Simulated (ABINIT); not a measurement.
# SiC (Moissanite 3C): the gap against temperature

Aim: how phonons shift the band gap of SiC (Moissanite 3C), at zero temperature and above.

Program: ABINIT 10.8.3. Level of theory: DFT LDA, scalar-relativistic, plane waves, PseudoDojo norm-conserving pseudopotentials. Results are calculated unless marked as measured.

Experimental background.

For SiC, 3C polytype (zincblende) (single crystals from silicon oxide and carbon black reaction at 2800 K, annealed in air), “On melting of silicon carbide under pressure” (2012, arxiv:1210.3244) quotes earlier work: lattice constant a (a of cubic 3C-SiC starting crystals) 4.357 Å [Starting-material characterisation; no method, uncertainty or temperature given].

For SiC, cubic 3C zincblende (literature value), “Insight into the structural, elastic and electronic properties of a new orthorhombic 6O-SiC polytype” (2020, pmc:7200658) quotes earlier work: band gap (indirect gap) 2.4 eV [literature value; measurement temperature and method not stated]; Raman mode (TO) 796 cm⁻¹ at 300 K [natural crystal in rock pores].

“Infrared properties of SiC particles” (1999, arxiv:astro-ph/9903031) quotes from earlier work for SiC, 3C (beta, cubic zinc blende) (literature average; scatter up to 0.2): ε∞ (high-frequency dielectric constant) 6.49 [average of published experimental values; polytype label garbled in the row, 3C inferred …].

“Optical properties of silicon carbide for astrophysical applications I. New laboratory infrared reflectance spectra and optical constants” (2008, arxiv:0803.1210) reports for SiC, 3C (zinc blende), by FTIR reflectance, classical dispersion analysis (high-purity CVD 3C-SiC wafer, 292 K): infrared mode (TO at Gamma) about 797.5 cm⁻¹ [TO position from reflectance band and dispersion fit; imperfect surface polish].

Most raw output is cut from this account.

## 1. The starting structure

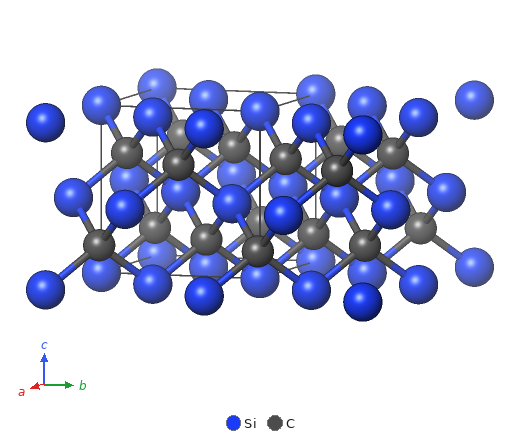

The cell as given, slightly off an axis (silicon blue, carbon dark grey). 2×2×1 cells are drawn. This picture shows the conventional cell, with its axes. Bonds to atoms that aren't drawn are left out. Some periodic images of atoms are drawn too.

## 2. A probe with smearing

A first run with smearing and empty bands tells whether the crystal has a gap, which decides between fixed occupations and smearing later on.

Contents of probe.abi:

```
# ground state
tolvrs 1.0d-08
prtden 1
prtwf 1
prtpot 1

# basis, mesh and filling
ecut 37.0
ngkpt 8 8 8
nshiftk 1
shiftk 0.0 0.0 0.0
istwfk *1
occopt 7
tsmear 0.005
nband 9
nstep 100
diemac 9.0
prtebands 0
prtgsr 0
useylm 1

# cell and atoms
acell 5.82332589 5.82332589 5.82332589
rprim 
    -0.7071067812 0.0 0.7071067812
    0.0 0.7071067812 0.7071067812
    -0.7071067812 0.7071067812 0.0
ntypat 2
znucl 14 6
natom 2
typat 1 2
xred 
    0.0 0.0 0.0
    0.25 0.25 0.25
pp_dirpath "./pseudo"
pseudos "Si.upf, C.upf"
```

Started as:

```sh
> OMP_NUM_THREADS=1 mpirun -n 8 abinit probe.abi > probe.log
```

The job ended after 2.6 s (8 MPI ranks of Arm Neoverse V2, shared host).

Numbers from this step:

```yaml
volume_per_atom: 10.35 Å³
pressure: -5.208 GPa
gap_on_the_k_mesh: 1.327 eV
```

A gap of 1.3 eV opens on this mesh, so the crystal is taken as an insulator; the printed pressure holds the stress of the finite basis too.

## 3. Relaxing the cell and atoms

The harmonic expansion needs vanishing forces, and a free crystal bears no stress, so cell and atoms are brought to rest. Stress is more sensitive to the basis than forces are: the last 3 Ha under the cutoff are smoothed with ecutsm, and the cutoff is raised above that of the later runs.

Contents of relax.abi:

```
# relaxation
ionmov 2
optcell 2
dilatmx 1.08
ntime 40
tolmxf 1.0d-05
tolvrs 1.0d-14
prtwf 0
prtden 0
chksymtnons 0

# basis, mesh and filling
ecut 46.0
ecutsm 3.0
ngkpt 10 10 10
nshiftk 1
shiftk 0.0 0.0 0.0
istwfk *1
occopt 1
nband 4
nstep 100
diemac 9.0
prtebands 0
prtgsr 0
useylm 1

# cell and atoms
acell 5.82332589 5.82332589 5.82332589
rprim 
    -0.7071067812 0.0 0.7071067812
    0.0 0.7071067812 0.7071067812
    -0.7071067812 0.7071067812 0.0
ntypat 2
znucl 14 6
natom 2
typat 1 2
xred 
    0.0 0.0 0.0
    0.25 0.25 0.25
pp_dirpath "./pseudo"
pseudos "Si.upf, C.upf"
```

Started as:

```sh
> OMP_NUM_THREADS=1 mpirun -n 8 abinit relax.abi > relax.log
```

It took 9.1 s on 8 MPI ranks.

Step by step:

| step | energy less that of the first step (eV) | largest force (eV/Å) | volume (Å³) |
| --- | --- | --- | --- |
| 1 | 0.0000 | 0.0000 | 20.69 |
| 2 | -0.0063 | 0.0000 | 20.38 |
| 3 | -0.0071 | 0.0000 | 20.23 |
| 4 | -0.0071 | 0.0000 | 20.24 |

| conventional cell, symmetrised | before | after | change |
| --- | --- | --- | --- |
| a (Å) | 4.358 | 4.326 | -0.7 % |
| b (Å) | 4.358 | 4.326 | -0.7 % |
| c (Å) | 4.358 | 4.326 | -0.7 % |
| volume (Å³/atom) | 10.35 | 10.12 | -2.2 % |

The relaxed structure:

```
Si C
1.0
    -2.16286    0.00000    2.16286
     0.00000    2.16286    2.16286
    -2.16286    2.16286    0.00000
Si C
1 1
Direct
  0.00000 0.00000 0.00000
  0.25000 0.25000 0.25000
```

Numbers from this step:

```yaml
volume_per_atom: 10.12 Å³
pressure: -3.34e-4 GPa
```

The volume changes by -2.2 % in this run and stands -2.2 % from the first cell.

## 4. Ground state

First-order wavefunctions inherit every error of the ground state, hence the very tight tolvrs.

Contents of gs.abi:

```
# ground state
tolvrs 1.0d-16
prtden 1
prtwf 1
prtpot 1

# basis, mesh and filling
ecut 37.0
ngkpt 12 12 12
nshiftk 1
shiftk 0.0 0.0 0.0
istwfk *1
occopt 1
nband 4
nstep 100
diemac 9.0
prtebands 0
prtgsr 0
useylm 1

# cell and atoms
acell 5.780194036 5.780194036 5.780194036
rprim 
    -0.7071067812 0.0 0.7071067812
    0.0 0.7071067812 0.7071067812
    -0.7071067812 0.7071067812 0.0
ntypat 2
znucl 14 6
natom 2
typat 1 2
xred 
    0.0 0.0 0.0
    0.25 0.25 0.25
pp_dirpath "./pseudo"
pseudos "Si.upf, C.upf"
```

Started as:

```sh
> OMP_NUM_THREADS=1 mpirun -n 8 abinit gs.abi > gs.log
```

It took 3 s on 8 MPI ranks; 22 s of CPU time.

Numbers from this step:

```yaml
pressure: -0.3440 GPa
```

The cell stands at -0.34 GPa: the relaxation ran with a smoothed and higher cutoff and on another k mesh.

## 5. The gap at rest

Empty bands on the ground state's density check that the gap assumed so far is there in this cell.

Contents of gap.abi:

```
# empty bands on the ground state's density
iscf -2
getden_filepath "gso_DEN"
tolwfr 1.0d-12
nbdbuf 2
prtwf 0

# basis, mesh and filling
ecut 37.0
ngkpt 12 12 12
nshiftk 1
shiftk 0.0 0.0 0.0
istwfk *1
occopt 1
nband 8
nstep 100
diemac 9.0
prtebands 0
prtgsr 0
useylm 1

# cell and atoms
acell 5.780194036 5.780194036 5.780194036
rprim 
    -0.7071067812 0.0 0.7071067812
    0.0 0.7071067812 0.7071067812
    -0.7071067812 0.7071067812 0.0
ntypat 2
znucl 14 6
natom 2
typat 1 2
xred 
    0.0 0.0 0.0
    0.25 0.25 0.25
pp_dirpath "./pseudo"
pseudos "Si.upf, C.upf"
```

Started as:

```sh
> OMP_NUM_THREADS=1 mpirun -n 8 abinit gap.abi > gap.log
```

The job ended after 2.7 s (8 MPI ranks; 21 s of CPU time).

This step gave:

```
gap on the k-mesh : 1.311 eV
```

In this cell the gap on the mesh is 1.3 eV, indirect (smallest direct 4.6 eV), so fixed occupations hold.

## 6. Zone-centre response

The derivative of the wavefunctions by k comes first, since the response to a field is built on it; then the field and the displacements that symmetry doesn't supply are solved at q = 0.

It reads the wavefunctions written in step 4.

Contents of dfpt_gamma.abi:

```
ndtset 2

# common to the responses
getwfk_filepath "gso_WFK"
kptopt 2
nqpt 1
qpt 0.0 0.0 0.0
asr 0
chneut 0

# d/dk
rfelfd1 2
rfdir1 1 1 1
iscf1 -3
tolwfr1 1.0d-20

# displacements, field
rfphon2 1
rfatpol2 1 2
rfdir2 1 1 1
rfelfd2 3
getddk2 1
tolvrs2 1.0d-10
prtwf2 0
prtpot2 1

# basis, mesh and filling
ecut 37.0
ngkpt 12 12 12
nshiftk 1
shiftk 0.0 0.0 0.0
istwfk *1
occopt 1
nband 4
nstep 100
diemac 9.0
prtebands 0
prtgsr 0
useylm 1

# cell and atoms
acell 5.780194036 5.780194036 5.780194036
rprim 
    -0.7071067812 0.0 0.7071067812
    0.0 0.7071067812 0.7071067812
    -0.7071067812 0.7071067812 0.0
ntypat 2
znucl 14 6
natom 2
typat 1 2
xred 
    0.0 0.0 0.0
    0.25 0.25 0.25
pp_dirpath "./pseudo"
pseudos "Si.upf, C.upf"
```

Started as:

```sh
> OMP_NUM_THREADS=1 mpirun -n 8 abinit dfpt_gamma.abi > dfpt_gamma.log
```

It took 59 s on 8 MPI ranks.

Numbers from this step:

```yaml
miss_of_the_charge_sum_rule: 0.001506 e
largest_acoustic_frequency_at_the_zone_centre_before_the_sum_rule: 0.44 cm⁻¹
highest_optical_zone_centre_mode_no_lo_to_term: 798.0 cm⁻¹
lowest_optical_zone_centre_mode: 798.0 cm⁻¹
mean_high_frequency_dielectric_constant: 6.88
largest_born_charge_in_size_third_of_the_trace: 2.723 e
```

Born charge (rows field, columns displacement), before the sum rule (e), principal values of the symmetric part by kind of site:

| atom | atoms with these values | low | middle | high | mean |
| --- | --- | --- | --- | --- | --- |
| Si1 | 1 | 2.72 | 2.72 | 2.72 | 2.72 |
| C2 | 1 | -2.72 | -2.72 | -2.72 | -2.72 |

In full for Si1:

```
2.72 0.00 0.00
0.00 2.72 0.00
0.00 0.00 2.72
```

High-frequency dielectric tensor:

```
6.88 0.00 0.00
0.00 6.88 0.00
0.00 0.00 6.88
```

The acoustic modes at Γ come out as far as 0.4 cm⁻¹ from zero, where they should vanish, a small numerical error; the Born charges miss their sum rule by 0.0015 e, which is good.

## 7. Phonons on a q mesh

Linear response treats each wavevector of the 4×4×4 mesh in the unit cell; the first-order potentials are kept for the electron-phonon matrix elements.

Contents of dfpt_q.abi:

```
ndtset 7

# wavevectors
qpt1 0.25 0.0 0.0
qpt2 0.5 0.0 0.0
qpt3 0.25 0.25 0.0
qpt4 0.5 0.25 0.0
qpt5 -0.25 0.25 0.0
qpt6 0.5 0.5 0.0
qpt7 -0.25 0.5 0.25

# displacements
getwfk_filepath "gso_WFK"
getwfq_filepath "gso_WFK"
kptopt 3
nqpt 1
rfphon 1
rfatpol 1 2
rfdir 1 1 1
tolvrs 1.0d-10
prtwf 0
prtpot 1

# basis, mesh and filling
ecut 37.0
ngkpt 12 12 12
nshiftk 1
shiftk 0.0 0.0 0.0
istwfk *1
occopt 1
nband 4
nstep 100
diemac 9.0
prtebands 0
prtgsr 0
useylm 1

# cell and atoms
acell 5.780194036 5.780194036 5.780194036
rprim 
    -0.7071067812 0.0 0.7071067812
    0.0 0.7071067812 0.7071067812
    -0.7071067812 0.7071067812 0.0
ntypat 2
znucl 14 6
natom 2
typat 1 2
xred 
    0.0 0.0 0.0
    0.25 0.25 0.25
pp_dirpath "./pseudo"
pseudos "Si.upf, C.upf"
```

Started as:

```sh
> OMP_NUM_THREADS=1 mpirun -n 8 abinit dfpt_q.abi > dfpt_q.log
```

The job ended after 10 min (8 MPI ranks; 84 min of CPU time).

Numbers from this step:

| Property | Result |
| --- | --- |
| lowest mode on the q mesh (acoustic ones at the zone centre apart) | 196.8 cm⁻¹ |

Frequencies (cm⁻¹) before the sum rule at the irreducible wavevectors but Γ, which is solved apart; negative means imaginary. Frequencies by wavevector:

| q (fractions) | star | mode 1 | mode 2 | mode 3 | mode 4 | mode 5 | mode 6 |
| --- | --- | --- | --- | --- | --- | --- | --- |
| 0.25 0 0 | 8 | 196.8 | 196.8 | 406.4 | 784.4 | 784.4 | 926.2 |
| 0.5 0 0 | 4 | 260.5 | 260.5 | 615.5 | 772.7 | 772.7 | 841.4 |
| 0.25 0.25 0 | 6 | 276.4 | 276.4 | 401.9 | 783.2 | 783.2 | 929.3 |
| 0.5 0.25 0 | 24 | 328.6 | 405.6 | 544.2 | 769.3 | 777.1 | 864 |
| -0.25 0.25 0 | 12 | 288.8 | 399.4 | 489.1 | 765.7 | 788.5 | 881.8 |
| 0.5 0.5 0 | 3 | 366.3 | 366.3 | 634.6 | 768.6 | 768.6 | 830.3 |
| -0.25 0.5 0.25 | 6 | 402.8 | 464.1 | 537.8 | 743.9 | 780.1 | 860.8 |

## 8. Interpolated phonon bands

anaddb transforms the dynamical matrices to force constants, with the dipole-dipole part treated apart, and back along the path; points of the mesh come back as solved, but for the sum rule and, in polar crystals, the LO-TO term at Γ; the rest is interpolation.

Contents of anaddb.abi:

```
ddb_filepath "all_DDB"
output_file "anaddb.abo"
outdata_prefix "anaddb"
ifcflag 1
ngqpt 4 4 4
nqshft 1
q1shft 0.0 0.0 0.0
asr 1
chneut 1
dipdip 1
dipquad 0
quadquad 0
enunit 0
eivec 0
nph1l 62
qph1l 
    0.0 5.0d-06 5.0d-06 1.0
    0.0 0.05 0.05 1.0
    0.0 0.1 0.1 1.0
    0.0 0.15 0.15 1.0
    0.0 0.2 0.2 1.0
    0.0 0.25 0.25 1.0
    0.0 0.3 0.3 1.0
    0.0 0.35 0.35 1.0
    0.0 0.4 0.4 1.0
    0.0 0.45 0.45 1.0
    0.0 0.5 0.5 1.0
    0.0 0.5125 0.4875 1.0
    0.0 0.525 0.475 1.0
    0.0 0.5375 0.4625 1.0
    0.0 0.55 0.45 1.0
    0.0 0.5625 0.4375 1.0
    0.0 0.575 0.425 1.0
    0.0 0.5875 0.4125 1.0
    0.0 0.6 0.4 1.0
    0.0 0.6125 0.3875 1.0
    0.0 0.625 0.375 1.0
    -0.375 0.375 0.0 1.0
    -0.3375 0.3375 0.0 1.0
    -0.3 0.3 0.0 1.0
    -0.2625 0.2625 0.0 1.0
    -0.225 0.225 0.0 1.0
    -0.1875 0.1875 0.0 1.0
    -0.15 0.15 0.0 1.0
    -0.1125 0.1125 0.0 1.0
    -0.075 0.075 0.0 1.0
    -0.0375 0.0375 0.0 1.0
    0.0 5.0d-06 0.0 1.0
    0.0 0.05 0.0 1.0
    0.0 0.1 0.0 1.0
    0.0 0.15 0.0 1.0
    0.0 0.2 0.0 1.0
    0.0 0.25 0.0 1.0
    0.0 0.3 0.0 1.0
    0.0 0.35 0.0 1.0
    0.0 0.4 0.0 1.0
    0.0 0.45 0.0 1.0
    0.0 0.5 0.0 1.0
    -0.025 0.5 0.025 1.0
    -0.05 0.5 0.05 1.0
    -0.075 0.5 0.075 1.0
    -0.1 0.5 0.1 1.0
    -0.125 0.5 0.125 1.0
    -0.15 0.5 0.15 1.0
    -0.175 0.5 0.175 1.0
    -0.2 0.5 0.2 1.0
    -0.225 0.5 0.225 1.0
    -0.25 0.5 0.25 1.0
    -0.225 0.5 0.275 1.0
    -0.2 0.5 0.3 1.0
    -0.175 0.5 0.325 1.0
    -0.15 0.5 0.35 1.0
    -0.125 0.5 0.375 1.0
    -0.1 0.5 0.4 1.0
    -0.075 0.5 0.425 1.0
    -0.05 0.5 0.45 1.0
    -0.025 0.5 0.475 1.0
    0.0 0.5 0.5 1.0
```

Contents of mrgddb.in:

```
all_DDB
merged
8
dfpt_gammao_DS2_DDB
dfpt_qo_DS1_DDB
dfpt_qo_DS2_DDB
dfpt_qo_DS3_DDB
dfpt_qo_DS4_DDB
dfpt_qo_DS5_DDB
dfpt_qo_DS6_DDB
dfpt_qo_DS7_DDB
```

Started as:

```sh
> mrgddb < mrgddb.in > mrgddb.log
> OMP_NUM_THREADS=1 anaddb anaddb.abi > anaddb.log
```

The job ended after 0.77 s (1 thread).

Numbers from this step:

| Property | Result |
| --- | --- |
| lowest frequency on the path | 0 cm⁻¹ |

Anaddb, dipole-dipole term. Phonon branches along the path, in cm⁻¹:

| point | branch 1 | branch 2 | branch 3 | branch 4 | branch 5 | branch 6 |
| --- | --- | --- | --- | --- | --- | --- |
| Γ | 0 | 0 | 0 | 798 | 798 | 974 |
| X | 366 | 366 | 635 | 769 | 769 | 830 |
| U | 353 | 447 | 568 | 760 | 763 | 862 |
| jump to K | 353 | 447 | 568 | 760 | 763 | 862 |
| Γ | 0 | 0 | 0 | 798 | 798 | 974 |
| L | 260 | 260 | 616 | 773 | 773 | 841 |
| W | 403 | 464 | 538 | 744 | 780 | 861 |
| X | 366 | 366 | 635 | 769 | 769 | 830 |

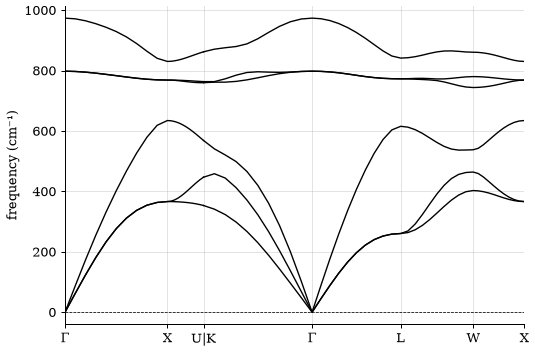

Phonon branches along the path.

All branches are real along the path.

## 9. Density of states

Sums over the zone need many more wavevectors than were solved, so the interpolation is sampled on a dense mesh.

Contents of anaddb.abi:

```
ddb_filepath "all_DDB"
output_file "anaddb.abo"
outdata_prefix "anaddb"
ifcflag 1
ngqpt 4 4 4
nqshft 1
q1shft 0.0 0.0 0.0
asr 1
chneut 1
dipdip 1
dipquad 0
quadquad 0
prtdos 2
ng2qpt 18 18 18
dosdeltae 4.5563e-06
ntemper 11
temperinc 100.0
tempermin 0.0
```

Started as:

```sh
> OMP_NUM_THREADS=1 anaddb anaddb.abi > anaddb.log
```

Elapsed: 5.5 s, on 1 thread.

This step gave:

- share of modes beyond 3i cm⁻¹ on the dense interpolated mesh: 0
- zero-point energy per atom: 111.4 meV
- heat capacity at 300 K: 13.40 J/(mol atoms K)
- vibrational entropy at 300 K: 8.4 J/(mol atoms K)

The phonon density of states has structure finer than the step of the table below, so its rows give means over 100 cm⁻¹, whole bins alone (the curve runs from 0 to 1020 cm⁻¹). Peaks (cm⁻¹: height): 366.0: 0.0146, 774.0: 0.106, 864.0: 0.0389.

Tetrahedra. The phonon density of states by wavenumber; means over each step:

| wavenumber (cm⁻¹) | phonon density of states (1/cm⁻¹/cell) |
| --- | --- |
| 100 | 4.5e-4 |
| 200 | 0.00243 |
| 300 | 0.00930 |
| 400 | 0.00923 |
| 500 | 0.00534 |
| 600 | 0.00324 |
| 700 | 1.6e-4 |
| 800 | 0.0203 |
| 900 | 0.00924 |

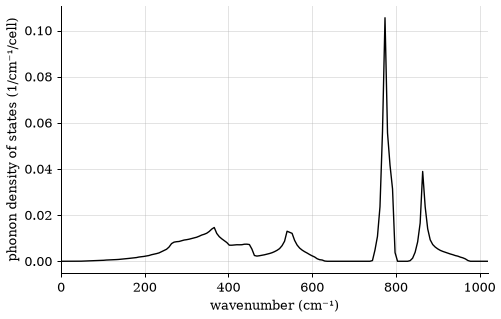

Phonon density of states against wavenumber.

Harmonic thermodynamic functions per atom, summed over the density of states scaled to three modes an atom; melting is ignored. Thermodynamic functions:

| T (K) | F_vib (meV/atom) | S (J/mol-atom/K) | C_V (J/mol-atom/K) |
| --- | --- | --- | --- |
| 0 | 111.4 | 0 | 0 |
| 50 | 111.3 | 0.066 | 0.242 |
| 100 | 111.2 | 0.723 | 2.183 |
| 200 | 108.9 | 4.045 | 8.166 |
| 300 | 102.5 | 8.4 | 13.4 |
| 400 | 91.46 | 12.78 | 16.98 |
| 500 | 76.08 | 16.84 | 19.26 |
| 600 | 56.7 | 20.49 | 20.74 |
| 700 | 33.74 | 23.77 | 21.73 |
| 800 | 7.55 | 26.71 | 22.42 |
| 900 | -21.54 | 29.39 | 22.91 |
| 1000 | -53.27 | 31.82 | 23.27 |

At 300 K the heat capacity has reached 54 % of the Dulong-Petit value.

## 10. Modes with the sum rule

anaddb reads the merged derivatives, imposes the acoustic sum rule and charge neutrality, and adds the LO-TO term along chosen directions.

Contents of anaddb.abi:

```
ddb_filepath "gamma_DDB"
output_file "anaddb.abo"
outdata_prefix "anaddb"
asr 1
chneut 1
enunit 2
eivec 1
nph1l 1
qph1l 0.0 0.0 0.0 1.0
dieflag 1
nph2l 3
qph2l 
    1.0 0.0 0.0 0.0
    0.0 0.0 1.0 0.0
    1.0 1.0 1.0 0.0
```

Contents of mrgddb.in:

```
gamma_DDB
merged
2
dfpt_gammao_DS2_DDB
gso_DDB
```

Started as:

```sh
> mrgddb < mrgddb.in > mrgddb.log
> OMP_NUM_THREADS=1 anaddb anaddb.abi > anaddb.log
```

Wall time 0.56 s (1 thread).

Read from the output:

```yaml
mean_static_dielectric_constant: 10.24
highest_mode_moved_by_the_lo_to_term: 973.7 cm⁻¹
```

No LO-TO term; unit eigenvectors of the mass-weighted matrix, from anaddb's displacements. Modes at Γ, with each element's share of the kinetic energy:

| mode | frequency (cm⁻¹) | symmetry | Si % | C % |
| --- | --- | --- | --- | --- |
| 1 | 0.0 | acoustic | 70 | 30 |
| 2 | 0.0 | acoustic | 70 | 30 |
| 3 | 0.0 | acoustic | 70 | 30 |
| 4 | 798.0 | T2 | 30 | 70 |
| 5 | 798.0 | T2 | 30 | 70 |
| 6 | 798.0 | T2 | 30 | 70 |

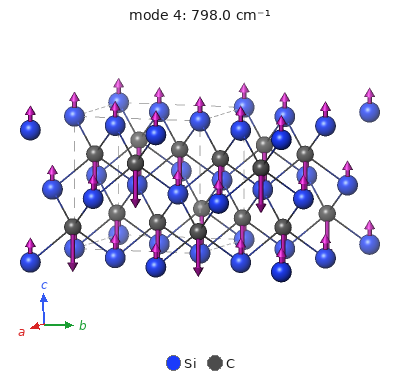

Displacement patterns of mode 4 at Γ; arrows are exaggerated. Bonds to atoms that aren't drawn are left out. 2×2×1 conventional cells are drawn. Some periodic images of atoms are drawn too.

Trace of the oscillator strength, degenerate modes summed. Infrared lines, with heights relative to the strongest:

| position (cm⁻¹) | lines merged | IR intensity, relative |
| --- | --- | --- |
| 798 | 3 | 100 |

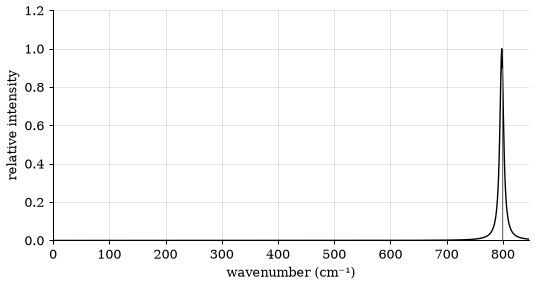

The infrared spectrum, broadened with Lorentzians of width 8 cm⁻¹; bars mark the lines.

Static dielectric tensor (ions relaxed, fixed cell):

```
10.24  0.00  0.00
 0.00 10.24  0.00
 0.00  0.00 10.24
```

## 11. Levels on a dense mesh

The self-energy needs states at k+q for every q of the fine mesh, and a few empty bands; the higher ones come from a Sternheimer equation.

Contents of nscf.abi:

```
# bands on a dense mesh
iscf -2
getden_filepath "gso_DEN"
tolwfr 1.0d-16
nbdbuf 2
prtwf 1

# basis, mesh and filling
ecut 37.0
ngkpt 24 24 24
nshiftk 1
shiftk 0.0 0.0 0.0
istwfk *1
occopt 1
nband 12
nstep 100
diemac 9.0
prtebands 0
prtgsr 0
useylm 1

# cell and atoms
acell 5.780194036 5.780194036 5.780194036
rprim 
    -0.7071067812 0.0 0.7071067812
    0.0 0.7071067812 0.7071067812
    -0.7071067812 0.7071067812 0.0
ntypat 2
znucl 14 6
natom 2
typat 1 2
xred 
    0.0 0.0 0.0
    0.25 0.25 0.25
pp_dirpath "./pseudo"
pseudos "Si.upf, C.upf"
```

Started as:

```sh
> OMP_NUM_THREADS=1 mpirun -n 8 abinit nscf.abi > nscf.log
```

It took 13 s on 8 MPI ranks.

## 12. Electron-phonon self-energy

Fan and Debye-Waller terms are first summed on the solved q mesh alone.

Contents of zpr.abi:

```
# electron-phonon self-energy
optdriver 7
eph_task 4
getwfk_filepath "nscfo_WFK"
getddb_filepath "all_DDB"
getdvdb_filepath "all_DVDB"
getpot_filepath "gso_POT"
eph_stern 1
ddb_ngqpt 4 4 4
eph_ngqpt_fine 4 4 4
eph_intmeth 1
zcut 0.1 eV
tmesh 0.0 100.0 9
gw_qprange 0
symsigma 1
eph_np_pqbks 1 8 1 1 1
dipquad 0
quadquad 0
prtphdos 0
ph_nqpath 0

# basis, mesh and filling
ecut 37.0
ngkpt 24 24 24
nshiftk 1
shiftk 0.0 0.0 0.0
istwfk *1
occopt 1
nband 10
nstep 100
diemac 9.0
prtebands 0
prtgsr 0
useylm 1

# cell and atoms
acell 5.780194036 5.780194036 5.780194036
rprim 
    -0.7071067812 0.0 0.7071067812
    0.0 0.7071067812 0.7071067812
    -0.7071067812 0.7071067812 0.0
ntypat 2
znucl 14 6
natom 2
typat 1 2
xred 
    0.0 0.0 0.0
    0.25 0.25 0.25
pp_dirpath "./pseudo"
pseudos "Si.upf, C.upf"
```

Started as:

```sh
> OMP_NUM_THREADS=1 mpirun -n 8 abinit zpr.abi > zpr.log
```

It took 2.8 s on 8 MPI ranks; 21 s of CPU time.

Read from the output:

| Quantity | Value |
| --- | --- |
| Kohn-Sham gap on the mesh | 1.31 eV |
| zero-point shift of the gap | -114 meV |
| shift of the gap at 300 K | -130 meV |

At zero temperature. Terms at the band edges:

| edge | k (fractions) | Kohn-Sham level (eV) | Fan (meV) | Debye-Waller (meV) | sum (meV) | Z |
| --- | --- | --- | --- | --- | --- | --- |
| valence top | 0 0 0 | 7.338 | -1381 | 1457 | 76 | 0.934 |
| conduction bottom | 0.5 0.5 0 | 8.648 | -109 | 71 | -38 | 1.018 |

Electron-phonon part alone, no thermal expansion. Change of the gap against temperature:

| temperature (K) | on the mass shell (meV) | linearised quasiparticle (meV) |
| --- | --- | --- |
| 0 | -114 | -110 |
| 100 | -114 | -110 |
| 200 | -119 | -114 |
| 300 | -130 | -124 |
| 400 | -144 | -137 |
| 500 | -161 | -152 |
| 600 | -180 | -168 |
| 700 | -200 | -185 |
| 800 | -221 | -201 |

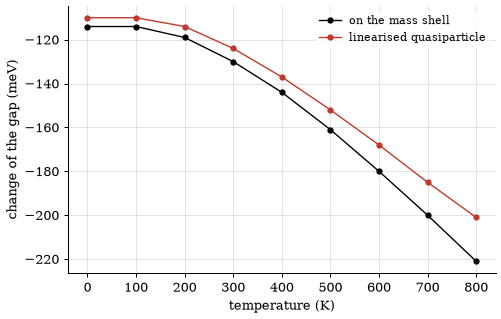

Change of the gap against temperature.

At 0 K, on the mass shell, the valence top moves by +76 meV and the conduction bottom by -38 meV; Fan and Debye-Waller terms largely cancel.

(Continued in part 2 of 2.)

[Host names and launcher messages were left out of these logs when they were recorded.]

[Logs are printed without paths, hosts, clocks, repeated set-up lines and the standing remarks that a program may print on its own settings, such as how far it seeks lower states.]

[Hosts, paths, dates, database ids (printed as entryN), source tags and the programs' standing remarks are cut or masked in the printed files.]
